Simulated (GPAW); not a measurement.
**Optical spectrum of AgCl (Chlorargyrite), level by level**

Settings are changed, step by step, from a base run on AgCl (Chlorargyrite). The cell comes from an older database entry, whose edges can differ from later determinations, mostly by under a per cent.

Main program and level: GPAW 26.7.0; DFT, PBE, plane-wave PAW (GPAW data sets), scalar-relativistic, RPA, optical limit.

The database entry behind the starting cell differs from later determinations by our own check (an axis about 1.4 % short against later determinations), so it need not match the best structure at ambient conditions.

## 1. The starting structure

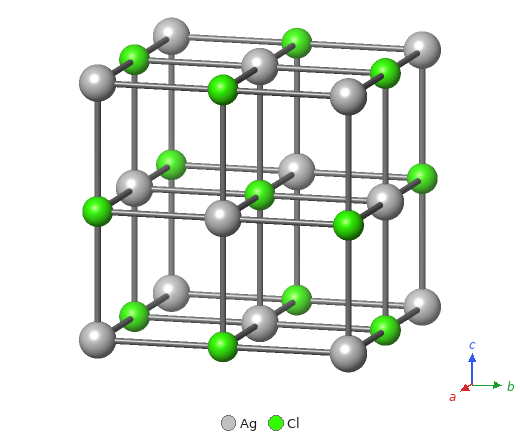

The cell as given, slightly off an axis (silver light grey, chlorine green). This picture shows the conventional cell, with its axes. Some periodic images of atoms are drawn too.

Structure file:

```
Ag Cl
1.0
     0.00000    2.73500    2.73500
     2.73500    0.00000    2.73500
     2.73500    2.73500    0.00000
Ag Cl
1 1
Cartesian
  0.0000 0.0000 0.0000
  2.7350 2.7350 2.7350
```

## 2. Ground state

First the ground state: is it a metal or has it a gap?

This step: DFT, PBE, plane-wave PAW (GPAW data sets), scalar-relativistic, ground state (GPAW 26.7.0).

File gs.py:

```python
from ase import Atoms
from ase.dft.bandgap import bandgap
from gpaw import GPAW, PW, FermiDirac

atoms = Atoms(['Ag', 'Cl'],
              cell=[[0.000000000000, 2.735000000000, 2.735000000000],
                    [2.735000000000, 0.000000000000, 2.735000000000],
                    [2.735000000000, 2.735000000000, 0.000000000000]],
              scaled_positions=[[0.000000000000, 0.000000000000, 0.000000000000],
                                [0.500000000000, 0.500000000000, 0.500000000000]],
              pbc=[True, True, True])
atoms.calc = GPAW(mode=PW(500), xc='PBE', kpts={'size': (7, 7, 7), 'gamma': True},
                  occupations=FermiDirac(0.05), maxiter=150, txt='gs.txt')
print('energy (eV)', atoms.get_potential_energy())
print('Fermi level (eV)', atoms.calc.get_fermi_level())
print('valence electrons', atoms.calc.get_number_of_electrons())
print('gap (eV)', bandgap(atoms.calc, output=None)[0])
print('direct gap (eV)', bandgap(atoms.calc, direct=True, output=None)[0])
atoms.calc.write('gs.gpw')
```

Started as:

```
OMP_NUM_THREADS=1 python gs.py
```

Numbers of over 12 decimals in the logs are rounded to 6 here.

What it wrote:

```text
__  _  _
 | _ |_)|_||  |
 |__||  | ||/\| - 26.7.0

Versions:
  Python: 3.12.14
  ASE:    3.29.0
  Numpy:  2.5.5
  Scipy:  1.18.1
  Libxc:  7.0.0

Input parameters:
  mode=PW(ecut=500.0),
  kpts=MonkhorstPack(size=(7, 7, 7), gamma=True),
  maxiter=150,
  occupations=Occupations(name='fermi-dirac', width=0.05, fixmagmom=False),
  xc=XC(name='PBE')

Diagonalizing LCAO Hamiltonian
Converting LCAO to pw mode

[...]
|         14 |        15.253 |     0.000 |
|         15 |        15.253 |     0.000 |

Gap: 0.965 eV
Transition (v -> c):
  (s=0, k=19, n=11, [0.43, 0.43, 0.43]) -> (s=0, k=0, n=12, [0.00, 0.00, 0.00])
Direct/indirect transitions are different
Direct gap: 3.373 eV
Transition at: (s=0, k=2, n=11, [0.14, 0.14, 0.14])

--- standard output ---
energy (eV) -5.454807
Fermi level (eV) 5.073821
valence electrons 24.0
gap (eV) 0.965006
direct gap (eV) 3.373004
[key lines of the parts left out:]
Converged in 8 steps
Free energy:      -5.454808
dipole moment: (-16.666937, -16.666937, -16.666937)  # |e|*Ang
```

The job ended after 5.1 s (1 thread of Arm Neoverse V2, shared host; peak memory 0.12 GiB).

Read-outs, printed or worked out from the files:

```
energy                 : -5.455 eV
Fermi energy           : 5.074 eV
gap on the k-mesh      : 0.9650 eV
direct gap on the mesh : 3.373 eV
electrons              : 24
```

There is a gap, 0.97 eV on this mesh (points off the mesh can give less), so no carriers' term is needed.

## 3. Bands for the response

The response needs many more empty bands than the density does.

This step: DFT, PBE, plane-wave PAW (GPAW data sets), scalar-relativistic, bands at fixed density (GPAW 26.7.0).

File nscf.py:

```python
from ase.dft.bandgap import bandgap
from gpaw import GPAW, FermiDirac

calc = GPAW('gs.gpw').fixed_density(kpts={'size': (12, 12, 12), 'gamma': True}, nbands=40, convergence={'bands': 34},
                                    occupations=FermiDirac(0.001), txt='nscf.txt')
print('gap (eV)', bandgap(calc, output=None)[0])
print('direct gap (eV)', bandgap(calc, direct=True, output=None)[0])
print('top band over the Fermi level (eV)', min(calc.get_eigenvalues(kpt=k)[33] for k in range(len(calc.get_ibz_k_points()))) - calc.get_fermi_level())
calc.write('full.gpw', mode='all')
```

Started as:

```
OMP_NUM_THREADS=1 python nscf.py
```

What it wrote:

```text
Diagonalizing LCAO Hamiltonian
Converting LCAO to pw mode
convergence criteria:
- Maximum integral of absolute [eigenst]ate change: 4e-08 eV^2 / valence electron
maximum number of iterations: 150

SCF iterations
|iter     |      energy | eigst |  dens |
|iter:   1||             | +3.33 |       |
|iter:   2||             | +1.74 |       |
|iter:   3||             | +0.59 |       |
[...]
|iter:  10||             | -5.99 |       |
|iter:  11||             | -6.83 |       |
|iter:  12||             | -7.45c|       |
SCF steps: 12
  __  _  _
 | _ |_)|_||  |
 |__||  | ||/\| - 26.7.0

Versions:
  Python: 3.12.14
  ASE:    3.29.0
  Numpy:  2.5.5
  Scipy:  1.18.1
  Libxc:  7.0.0

Input parameters:
  mode=PW(ecut=500.0),
  convergence={'bands': 34},
  gpts=array([20, 20, 20]),
  kpts=MonkhorstPack(size=(12, 12, 12), gamma=True),
  maxiter=150,
  nbands=40,
  occupations=Occupations(name='fermi-dirac', width=0.001, fixmagmom=False),
  parallel={},
  xc=XC(name='PBE')

--- standard output ---
gap (eV) 0.882404
direct gap (eV) 3.189322
top band over the Fermi level (eV) 30.735629
```

Run time: 42 s. Hardware: 1 thread; peak memory 0.2 GiB.

This step gave:

- gap on the k-mesh: 0.8824 eV
- direct gap on the mesh: 3.189 eV

## 4. Dielectric function, RPA

Local fields let the induced charge screen the field inside the cell, which as a rule lowers ε, most along directions where the density is uneven.

This step: DFT, PBE, plane-wave PAW (GPAW data sets), scalar-relativistic, RPA, optical limit (GPAW 26.7.0).

File df.py:

```python
from gpaw.response.df import DielectricFunction

df = DielectricFunction('full.gpw', frequencies={'type': 'nonlinear', 'domega0': 0.03, 'omega2': 8},
                        ecut=50,
                        eta=0.1,
                        nbands=34,
                        txt='df.txt')
for direction in ['x']:
    df.get_dielectric_function(xc='RPA', direction=direction, filename=f'df_{direction}.csv')
```

Started as:

```
OMP_NUM_THREADS=1 python df.py
```

What it wrote:

```text
Using integrator: PointIntegrator
NonLinearFrequencyDescriptor(from 0.000 to 89.957 eV, 531 points)
Nonperiodic BCs:  [False False False]
Using integrator: PointIntegrator
NonLinearFrequencyDescriptor(from 0.000 to 89.957 eV, 531 points)
Nonperiodic BCs:  [False False False]

Calculating chi0 body with:
    Ground state adapter containing:
    Number of spins: 1
    Number of kpoints: 1728
    Number of irreducible kpoints: 72
    Number of completely occupied states: 12
    Number of partially occupied states: 12

    Linear response parametrization:
    q_c: [0.0, 0.0, 0.0]
[...]
Calculating chi0 optical extensions with:
    Ground state adapter containing:
    Number of spins: 1
    Number of kpoints: 1728
    Number of irreducible kpoints: 72
    Number of completely occupied states: 12
    Number of partially occupied states: 12

    Linear response parametrization:
    Number of frequency points: 531
    Planewave cutoff: 50.0
    Number of bands: 34
    Number of planewaves: 27
    Broadening (eta): 0.1
Integrating chi0 head and wings.

Symmetries of q_c:
    Direct symmetries (Uq -> q): 48
    Indirect symmetries (TUq -> q): 0
In total 48 allowed symmetries.

72 groups of equivalent kpoints. 95.833333% reduction.

Integral kind: spectral function wings
```

Wall time 7.1 s (1 thread); peak memory 0.24 GiB.

Numbers from this step:

| Property | Result |
| --- | --- |
| electronic dielectric constant ε∞, mean over x, y and z (by symmetry where fewer were run) | 4.907 |
| main peak of Im epsilon, first axis | 4.675 eV |

The Im ε, E ∥ x has structure finer than the step of the table below, so its rows give means over 2 eV, whole bins alone (the curve runs from 0 to 29.9 eV). Peaks (eV: height): 4.7: 7.53, 6.0: 4.56, 8.8: 4.66.

Values under the direct gap are tails of Lorentzian lines. Table of Im ε, E ∥ x by photon energy; means over each step:

```csv
photon energy (eV),"Im ε, E ∥ x"
2,0.123
4,4.20
6,4.24
8,3.61
10,2.99
12,1.96
14,1.42
16,0.867
18,0.646
20,0.751
22,0.640
24,0.495
26,0.437
28,0.464
```

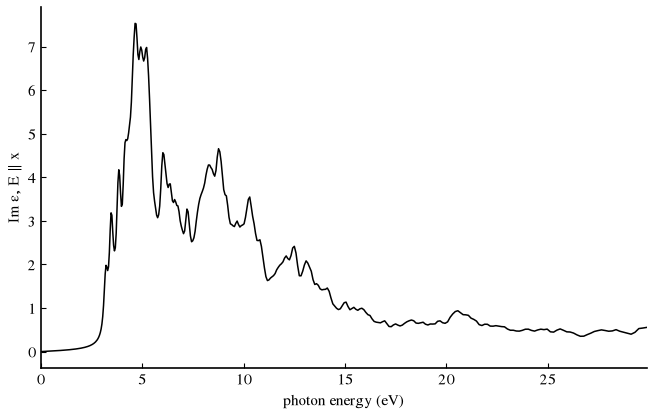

Im ε, E ∥ x against photon energy.

## 5. Broadening, 0.02 eV

The broadening is typed; it stands in for lifetimes and for the finite mesh, and it sets peak heights.

Changes to df.py since step 4:

```diff
@@ -4,3 +4,3 @@
                         ecut=50,
-                        eta=0.1,
+                        eta=0.02,
                         nbands=34,
```

Started as:

```
OMP_NUM_THREADS=1 python df.py
```

What it wrote:

```text
Using integrator: PointIntegrator
NonLinearFrequencyDescriptor(from 0.000 to 89.957 eV, 531 points)
Nonperiodic BCs:  [False False False]
Using integrator: PointIntegrator
NonLinearFrequencyDescriptor(from 0.000 to 89.957 eV, 531 points)
Nonperiodic BCs:  [False False False]

Calculating chi0 body with:
    Ground state adapter containing:
    Number of spins: 1
    Number of kpoints: 1728
    Number of irreducible kpoints: 72
    Number of completely occupied states: 12
    Number of partially occupied states: 12

    Linear response parametrization:
    q_c: [0.0, 0.0, 0.0]
[...]
Calculating chi0 optical extensions with:
    Ground state adapter containing:
    Number of spins: 1
    Number of kpoints: 1728
    Number of irreducible kpoints: 72
    Number of completely occupied states: 12
    Number of partially occupied states: 12

    Linear response parametrization:
    Number of frequency points: 531
    Planewave cutoff: 50.0
    Number of bands: 34
    Number of planewaves: 27
    Broadening (eta): 0.02
Integrating chi0 head and wings.

Symmetries of q_c:
    Direct symmetries (Uq -> q): 48
    Indirect symmetries (TUq -> q): 0
In total 48 allowed symmetries.

72 groups of equivalent kpoints. 95.833333% reduction.

Integral kind: spectral function wings
```

Elapsed: 7.1 s, on 1 thread; peak memory 0.24 GiB.

Read-outs, printed or worked out from the files:

```
electronic dielectric constant ε∞, mean over x, y and z (by symmetry where fewer were run) : 4.909
centre of weight of the strongest loss peak in the window                                  : 16.68 eV
```

The sum runs over mesh points 0.17 Å⁻¹ apart with no interpolation, so peaks are partly noise of the mesh and static values carry its error.

The Im ε has structure finer than the step of the table below, so its rows give means over 2 eV, whole bins alone (the curve runs from 0 to 29.9 eV). Peaks (eV: height): base run 4.7: 7.53, 6.0: 4.56, 8.8: 4.66; broadening, 0.02 eV 3.5: 6.93, 3.8: 6.60, 4.2: 6.55, 4.7: 10.4, 4.9: 8.43, 5.2: 9.26, 6.0: 6.03.

The runs together. The Im ε by photon energy; means over each step:

```csv
photon energy (eV),base run,"broadening, 0.02 eV"
2,0.123,0.0253
4,4.20,4.38
6,4.24,4.30
8,3.61,3.68
10,2.99,3.01
12,1.96,1.92
14,1.42,1.43
16,0.867,0.860
18,0.646,0.634
20,0.751,0.755
22,0.640,0.640
24,0.495,0.492
26,0.437,0.431
28,0.464,0.468
```

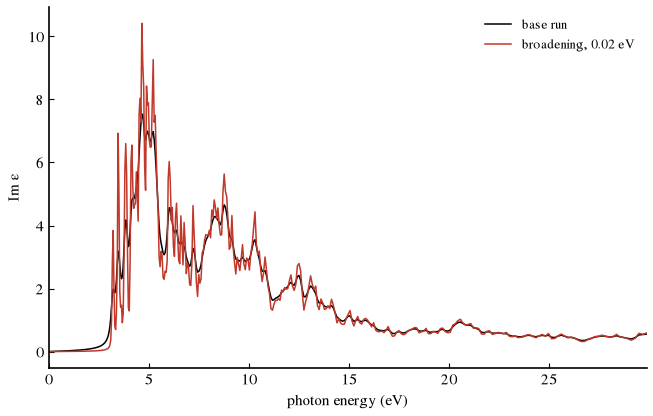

Im ε, plotted against photon energy.

ε∞ stays at 4.91, at about the same cost with the bands' step included (this step alone took 7.1 s, against 7.1 s).

## 6. Bootstrap kernel with scissors of 1 eV

A long-range kernel whose strength is iterated with ε.

This step: DFT, PBE, plane-wave PAW (GPAW data sets), scalar-relativistic, linear-response TDDFT with the bootstrap kernel, optical limit (GPAW 26.7.0).

File df.py:

```python
from gpaw.response.df import DielectricFunction

df = DielectricFunction('full.gpw', frequencies={'type': 'nonlinear', 'domega0': 0.03, 'omega2': 8},
                        ecut=50,
                        eta=0.1,
                        nbands=34,
                        eshift=1,
                        txt='df.txt')
for direction in ['x']:
    df.get_dielectric_function(xc='Bootstrap', direction=direction, filename=f'df_{direction}.csv')
```

Started as:

```
OMP_NUM_THREADS=1 python df.py
```

What it wrote:

```text
Using integrator: PointIntegrator
NonLinearFrequencyDescriptor(from 0.000 to 89.957 eV, 531 points)
Nonperiodic BCs:  [False False False]
Using integrator: PointIntegrator
NonLinearFrequencyDescriptor(from 0.000 to 89.957 eV, 531 points)
Nonperiodic BCs:  [False False False]

Calculating chi0 body with:
    Ground state adapter containing:
    Number of spins: 1
    Number of kpoints: 1728
    Number of irreducible kpoints: 72
    Number of completely occupied states: 12
    Number of partially occupied states: 12

    Linear response parametrization:
    q_c: [0.0, 0.0, 0.0]
[...]
Calculating chi0 optical extensions with:
    Ground state adapter containing:
    Number of spins: 1
    Number of kpoints: 1728
    Number of irreducible kpoints: 72
    Number of completely occupied states: 12
    Number of partially occupied states: 12

    Linear response parametrization:
    Number of frequency points: 531
    Planewave cutoff: 50.0
    Number of bands: 34
    Number of planewaves: 27
    Broadening (eta): 0.1
Integrating chi0 head and wings.

Symmetries of q_c:
    Direct symmetries (Uq -> q): 48
    Indirect symmetries (TUq -> q): 0
In total 48 allowed symmetries.

72 groups of equivalent kpoints. 95.833333% reduction.

Integral kind: spectral function wings
```

Wall time 7.3 s (1 thread); peak memory 0.24 GiB.

Numbers from this step:

* electronic dielectric constant ε∞, mean over x, y and z (by symmetry where fewer were run): 5.127
* main peak of Im epsilon, first axis: 5.551 eV

The Im ε has structure finer than the step of the table below, so its rows give means over 1 eV, whole bins alone (the curve runs from 0 to 29.9 eV). Peaks (eV: height): base run 4.7: 7.53, 6.0: 4.56, 8.8: 4.66; bootstrap kernel with scissors of 1 eV 4.5: 6.66, 4.8: 8.34, 5.6: 10.7, 7.0: 4.95, 9.2: 4.52.

The runs together. Table of Im ε by photon energy; means over each step:

```csv
photon energy (eV),base run,bootstrap kernel with scissors of 1 eV
1,0.0283,0.0228
2,0.0867,0.0585
3,1.06,0.158
4,3.99,2.35
5,6.60,7.70
6,3.76,7.49
7,3.05,3.91
8,3.65,3.19
9,3.78,4.01
10,3.08,3.51
11,2.13,2.84
12,2.08,1.87
13,1.93,1.95
14,1.39,1.71
15,1.02,1.22
16,0.884,0.932
17,0.644,0.809
18,0.659,0.606
19,0.643,0.635
20,0.745,0.626
21,0.824,0.741
22,0.611,0.786
23,0.530,0.581
24,0.491,0.509
25,0.489,0.477
26,0.454,0.473
27,0.408,0.436
28,0.484,0.402
29,0.445,0.472
```

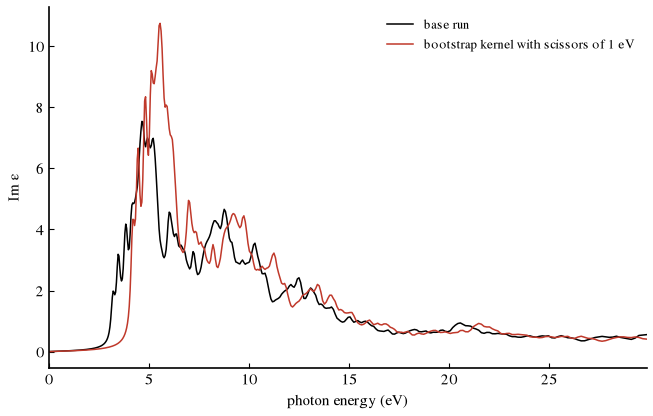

Im ε, plotted against photon energy.

ε∞ goes from 4.91 to 5.13 and the main peak goes from 4.67 to 5.55 eV, at about the same cost with the bands' step included (this step alone took 7.3 s, against 7.1 s). Kernel and scissors change together here, so their effects are mixed.

## 7. Scissors of 1.5 eV

A scissors shift moves all empty bands up rigidly, as a cheap stand-in for the quasiparticle correction.

This step: DFT, PBE, plane-wave PAW (GPAW data sets), scalar-relativistic, RPA, optical limit (GPAW 26.7.0).

File df.py:

```python
from gpaw.response.df import DielectricFunction

df = DielectricFunction('full.gpw', frequencies={'type': 'nonlinear', 'domega0': 0.03, 'omega2': 8},
                        ecut=50,
                        eta=0.1,
                        nbands=34,
                        eshift=1.5,
                        txt='df.txt')
for direction in ['x']:
    df.get_dielectric_function(xc='RPA', direction=direction, filename=f'df_{direction}.csv')
```

Started as:

```
OMP_NUM_THREADS=1 python df.py
```

What it wrote:

```text
Using integrator: PointIntegrator
NonLinearFrequencyDescriptor(from 0.000 to 89.957 eV, 531 points)
Nonperiodic BCs:  [False False False]
Using integrator: PointIntegrator
NonLinearFrequencyDescriptor(from 0.000 to 89.957 eV, 531 points)
Nonperiodic BCs:  [False False False]

Calculating chi0 body with:
    Ground state adapter containing:
    Number of spins: 1
    Number of kpoints: 1728
    Number of irreducible kpoints: 72
    Number of completely occupied states: 12
    Number of partially occupied states: 12

    Linear response parametrization:
    q_c: [0.0, 0.0, 0.0]
[...]
Calculating chi0 optical extensions with:
    Ground state adapter containing:
    Number of spins: 1
    Number of kpoints: 1728
    Number of irreducible kpoints: 72
    Number of completely occupied states: 12
    Number of partially occupied states: 12

    Linear response parametrization:
    Number of frequency points: 531
    Planewave cutoff: 50.0
    Number of bands: 34
    Number of planewaves: 27
    Broadening (eta): 0.1
Integrating chi0 head and wings.

Symmetries of q_c:
    Direct symmetries (Uq -> q): 48
    Indirect symmetries (TUq -> q): 0
In total 48 allowed symmetries.

72 groups of equivalent kpoints. 95.833333% reduction.

Integral kind: spectral function wings
```

Wall time 7.2 s (1 thread); peak memory 0.24 GiB.

Read-outs, printed or worked out from the files:

```
electronic dielectric constant ε∞, mean over x, y and z (by symmetry where fewer were run) : 4.170
main peak of Im epsilon, first axis                                                        : 6.178 eV
```

The Im ε has structure finer than the step of the table below, so its rows give means over 2 eV, whole bins alone (the curve runs from 0 to 29.9 eV). Peaks (eV: height): base run 4.7: 7.53, 6.0: 4.56, 8.8: 4.66; scissors of 1.5 eV 6.2: 7.57, 7.6: 4.60, 10.3: 4.69.

The runs together. Table of Im ε by photon energy; means over each step:

```csv
photon energy (eV),base run,scissors of 1.5 eV
2,0.123,0.0295
4,4.20,0.581
6,4.24,5.30
8,3.61,3.42
10,2.99,3.73
12,1.96,2.62
14,1.42,2.02
16,0.867,1.22
18,0.646,0.771
20,0.751,0.657
22,0.640,0.795
24,0.495,0.579
26,0.437,0.500
28,0.464,0.439
```

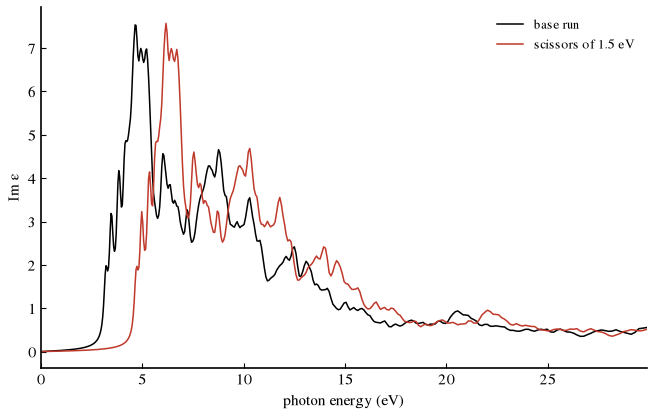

Im ε, plotted against photon energy.

ε∞ goes from 4.91 to 4.17 and the main peak goes from 4.67 to 6.18 eV, at about the same cost with the bands' step included (this step alone took 7.2 s, against 7.1 s).

## 8. Cost and result

Times include the step that made the bands; memory is that of the last step alone.

Times are for 1 thread of Arm Neoverse V2, shared host. The runs compared:

```csv
no.,run,"electronic dielectric constant ε∞, mean over x, y and z (by symmetry where fewer were run)",time,memory (GiB)
1,"dielectric function, RPA",4.907,50 s,0.24
2,"broadening, 0.02 eV (k not converged)",4.909,50 s,0.24
3,bootstrap kernel with scissors of 1 eV,5.127,50 s,0.24
4,scissors of 1.5 eV,4.170,50 s,0.24
```

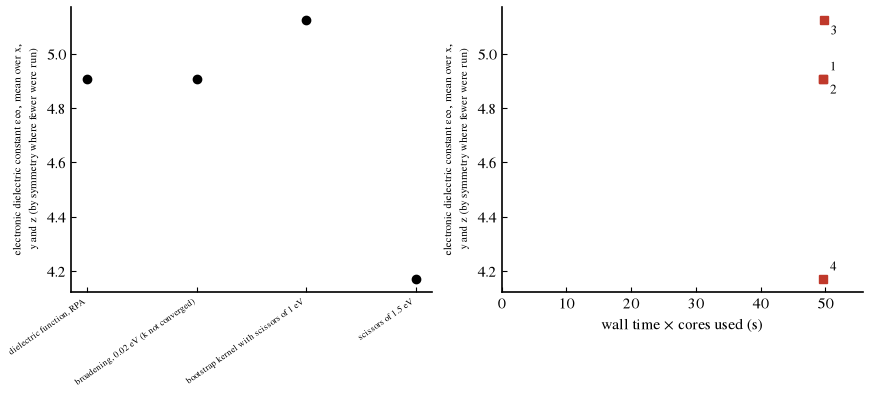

The series as plots; the last panel sets the first result against cost, with the runs numbered as in the table.

## 9. Outcome

```json
{"electronic dielectric constant ε∞, mean over x, y and z (by symmetry where fewer were run) (RPA)": "4.91", "main peak of Im epsilon, first axis": "4.67 eV"}
```

**Reading.** ε∞ moves most in “scissors of 1.5 eV” (-15 %) and “bootstrap kernel with scissors of 1 eV” (+4 %). It changes by under 1 % in “broadening, 0.02 eV”. On the mesh the gap is 0.88 eV and the least direct gap 3.19 eV, so on this mesh the band edges lie at different points. Across the runs of step 8 the electronic dielectric constant ε∞, mean over x, y and z (by symmetry where fewer were run) runs from 4.17 (scissors of 1.5 eV) to 5.13 (bootstrap kernel with scissors of 1 eV). In the base spectrum excitons and phonon-assisted transitions are missing; PBE gaps are as a rule too small, which pulls the onset down and ε∞ up. Long-range and bootstrap kernels model the attraction of electron and hole only roughly. The sum runs over mesh points, so small or evenly spaced maxima can still be ripples of the mesh. In this version of GPAW the matrix elements of the optical limit are incomplete, which can lower ε − 1 by up to a tenth where first-row anions or d states rule, and shift it by more in d metals.

[Machine, clock and banner lines and Python warnings are left out of the logs.]

[Logs are printed without paths, hosts, clocks, repeated set-up lines and the standing remarks that a program may print on its own settings, such as how far it seeks lower states.]

[Hosts, paths, dates, database ids (printed as entryN), source tags and the programs' standing remarks are cut or masked in the printed files.]
